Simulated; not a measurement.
**A series of single points on W3N4**

System: W3N4 (7 atoms in the cell).
Method: DFT PBEsol, scalar-relativistic, plane waves, PAW, PAW set soft_1, no spin polarisation.

The 8 runs differ only in the geometry, by a strain of the cell at fixed fractional positions. Against run 4, the strain is εxz = 0.04 η and εzz = η. The structure derives from an entry of the Crystallography Open Database.

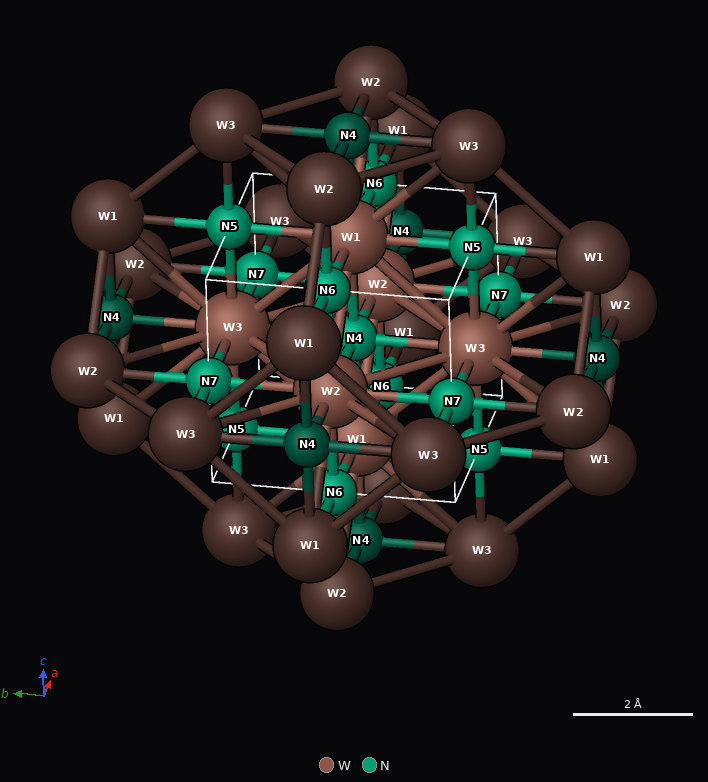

Figure 1. The structure of run 4 (ball-and-stick view of the cell of the calculation, seen at an oblique angle; neighbours outside the cell are drawn fainter; atoms are numbered from 1 in the order of the input).

## Input of run 4
```yaml
crystal:
  lattice:
    - [4.1802152799, 0.0, -0.2926150696]
    - [0.0, 4.1802152799, 0.0]
    - [-0.2926150696, 0.0, 4.1070615125]
  atoms:
    - { symbol: W, position: [0.5, 0.5, 0.0] }
    - { symbol: W, position: [0.0, 0.5, 0.5] }
    - { symbol: W, position: [0.5, 0.0, 0.5] }
    - { symbol: "N", position: [0.5, 0.5, 0.5] }
    - { symbol: "N", position: [0.5, 0.0, 0.0] }
    - { symbol: "N", position: [0.0, 0.5, 0.0] }
    - { symbol: "N", position: [0.0, 0.0, 0.5] }
basis:
  ecutwfc: 520.0
kpoints:
  mp_grid: { grid: [10, 10, 10] }
hamiltonian:
  xc: pbesol
  pseudopotentials: { kind: paw, paw: { folder: soft_1 } }
scf:
  occupations: { method: gaussian, width: 0.15 }
output:
  forces: true
  stress: true
  eigenvalues: true
```

Command:
```bash
dft run input.yaml --threads 4 --pin off --max-ram 8192MiB --backend cpu --events-out ev --progress --plain --runs-dir out
```

Run 5 differs from it as follows:
```diff
-    - [-0.2926150696, 0.0, 4.1070615125]
+    - [-0.2926150696, 0.0, 4.2533690473]
```

## Results, with one run withheld

```csv
run,strain parameter η (%),"free energy per atom, from the lowest run given (meV)",pressure (GPa)
1,−5.3703,180.04,39.19
2,−3.5802,91.59,27.23
3,−1.7901,33.15,17.06
4,0.0000,0.00,8.46
5,3.5802,?,?
6,5.3703,9.06,−10.02
7,7.1604,36.80,−14.27
8,8.9505,72.29,−17.76
```

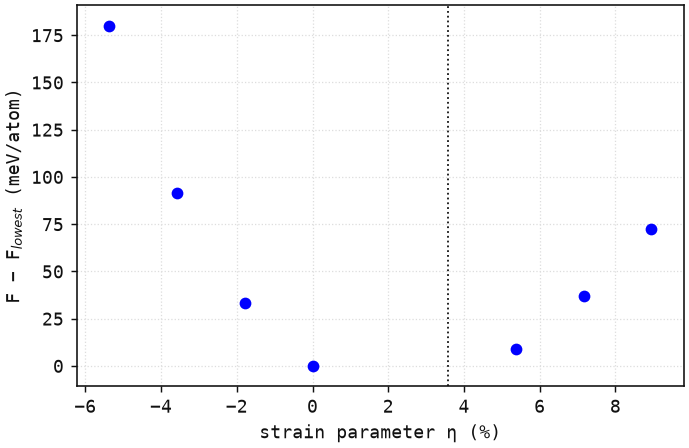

Figure 2. Free energy per atom of the runs given; the dotted line marks run 5.

What should run 5 give?

A cubic polynomial in the coordinate, fitted to the 7 runs given, misses them by at most 0.71 meV per atom. With x = η − 1.5344, it reads F = −12.979 − 3.4457 x + 2.803 x² − 0.10696 x³ (meV per atom). At run 5 it gives −9.21 meV per atom, and the run itself gives −8.34. The fit has its minimum at η = 2.1723 %. So low a polynomial doesn't follow these energies more closely.

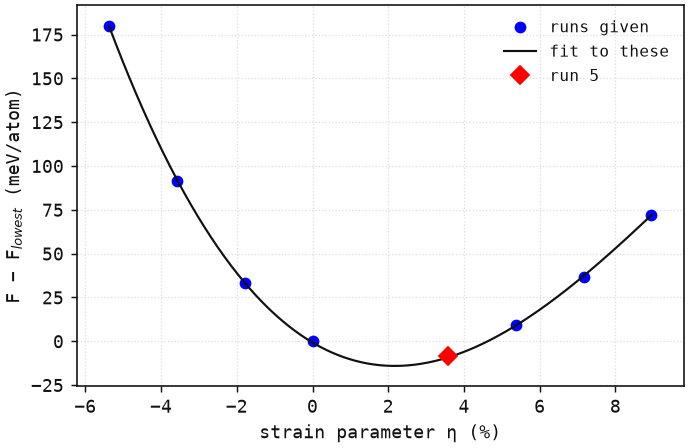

Figure 3. The fit and the withheld run.

## Output, shortened to warnings, some set-up lines, iterations and results (run 5)
```
Warning: [file] the record states the generating functional pbe (its physics header spells it `PBE`), which answers neither for hamiltonian.xc's functional nor for the pbesol family's — results may be inconsistent (PPs are generated against a specific XC)
Warning: [file] the record states the generating functional pbe (its physics header spells it `PBE`), which answers neither for hamiltonian.xc's functional nor for the pbesol family's — results may be inconsistent (PPs are generated against a specific XC)
Basis set: ecut = 520 eV, 1983 PW (Γ), exchange–correlation on 64×64×64 points (8 copies of the dense FFT grid, shifted against one another)
Symmetry: 4 space group operations
k-points: 312 of 1000
Initial density: superposition of atomic densities (chi_scale 0.1, normalization cell, long waves kept (reshape's long-wave potential 0.00 eV rms))
[...]
SCF iter   1: F=—  HF=-32291.017242 eV  |F-HF|=—  |Δ(HF+E_count)|=         —  Δρ=1.20e-1  dr2=1.29e1  ethr=3.10e-3  ⟨swp⟩=5.7  Hψ=48120  notcnv=0
SCF iter   2: F=—  HF=-32288.597281 eV  |F-HF|=—  |Δ(HF+E_count)|=    2.42e0  Δρ=5.35e-2  dr2=2.50e0  ethr=3.10e-3  ⟨swp⟩=2.7  Hψ=22284  notcnv=0  defer=344
SCF iter   3: F=—  HF=-32288.029164 eV  |F-HF|=—  |Δ(HF+E_count)|=   5.68e-1  Δρ=1.25e-2  dr2=6.69e-2  ethr=3.10e-3  ⟨swp⟩=2.1  Hψ=19533  notcnv=0  defer=338
SCF iter   4: F=—  HF=-32288.019494 eV  |F-HF|=—  |Δ(HF+E_count)|=   9.67e-3  Δρ=2.64e-3  dr2=7.98e-3  ethr=1.08e-4  ⟨swp⟩=2.3  Hψ=21314  notcnv=0  defer=319
SCF iter   5: F=—  HF=-32288.019867 eV  |F-HF|=—  |Δ(HF+E_count)|=   3.73e-4  Δρ=1.10e-3  dr2=2.01e-3  ethr=1.29e-5  ⟨swp⟩=2.0  Hψ=16590  notcnv=0  defer=319
SCF iter   6: F=—  HF=-32288.020092 eV  |F-HF|=—  |Δ(HF+E_count)|=   2.25e-4  Δρ=3.31e-4  dr2=1.59e-4  ethr=3.25e-6  ⟨swp⟩=2.0  Hψ=15066  notcnv=0  defer=319
SCF iter   7: F=—  HF=-32288.020131 eV  |F-HF|=—  |Δ(HF+E_count)|=   3.92e-5  Δρ=7.21e-5  dr2=6.59e-6  ethr=2.56e-7  ⟨swp⟩=2.0  Hψ=16621  notcnv=0  defer=318
SCF iter   8: F=—  HF=-32288.020073 eV  |F-HF|=—  |Δ(HF+E_count)|=   5.83e-5  Δρ=1.88e-5  dr2=2.77e-7  ethr=1.06e-8  ⟨swp⟩=2.0  Hψ=17252  notcnv=0  defer=318
SCF iter   9: F=-32288.020073 eV  HF=-32288.020073 eV  |F-HF|=3.37e-9  |Δ(HF+E_count)|=   3.16e-8  Δρ=3.35e-6  dr2=9.72e-9  ethr=1.61e-10  ⟨swp⟩=11.5  Hψ=50887  notcnv=0
SCF 1 converged in 9 iterations: F = -32288.020073 eV  dr2 = 9.72e-9
SCF converged after 9 iterations
Free energy (F): -32288.020073 eV
Harris-Foulkes:  -32288.020073 eV  (|F-HF|=3.37e-9)
Internal energy: -32287.985676 eV  (E = F + TS)
E sigma→0 (E₀):  -32288.002874 eV
Entropy (-TS):   -0.034397 eV (-4.914 meV/atom)
Fermi energy:    18.651736 eV
--- Per-component energies (eV) ---
  E_band       = -294.884566
  E_kinetic    = 1778.312714
  E_local      = -2719.232664  (includes V_loc(G=0)·N_el)
  E_nonlocal   = 72.554811
  E_hartree    = 1068.453418
  E_xc         = -1031.895905
  E_vxc        = -991.574871  (∫ρ·V_xc dr)
  E_paw        = -25845.184913  (= ΣΔE_a)
  E_vpaw       = -571.849655  (= ΣTr[D̂ρ^β])
  E_aug_tail   = -0.000014  (compensation charges beyond the density's cutoff)
  E_ewald      = -5611.771092
  E_core_change = 0.777968  (= ΣΔE_core)
  E_smearing   = -0.034397  (= −TS)
  E_closure    = 0.000000  (closes the sum)
  Σ components = -32288.020073   (vs F -32288.020073, Δ=0.00e0)
--- Forces (eV/Å), atoms counted from 1 ---
  atom   1  W      0.00000000     0.00000000     0.00000000
  atom   2  W      0.00000000     0.00000000     0.00000000
  atom   3  W      0.00000000     0.00000000     0.00000000
  atom   4  N      0.00000000     0.00000000     0.00000000
  atom   5  N      0.00000000     0.00000000     0.00000000
  atom   6  N      0.00000000     0.00000000     0.00000000
  atom   7  N      0.00000000     0.00000000     0.00000000
  max |Σ_I F_I| component: 0.00e0 eV/Å
--- Stress (GPa, compression-positive) ---
       -0.008504       0.000000       6.907872
        0.000000      -4.335004       0.000000
        6.907872       0.000000     -10.393174
  P = ⅓ Tr σ = -4.9122 GPa (-49.122 kbar)
```

Warnings of the run: the PAW datasets were made with another functional. Spin–orbit coupling is left out, which matters for W.

Time and hardware: 8 timed runs behind this (PBEsol single point; inputs of 7 atoms) took 32 to 37 s of wall time each (median 34 s), on 4 threads of Arm Neoverse N1. The hosts were shared, so the times are rough. The program was a development build.
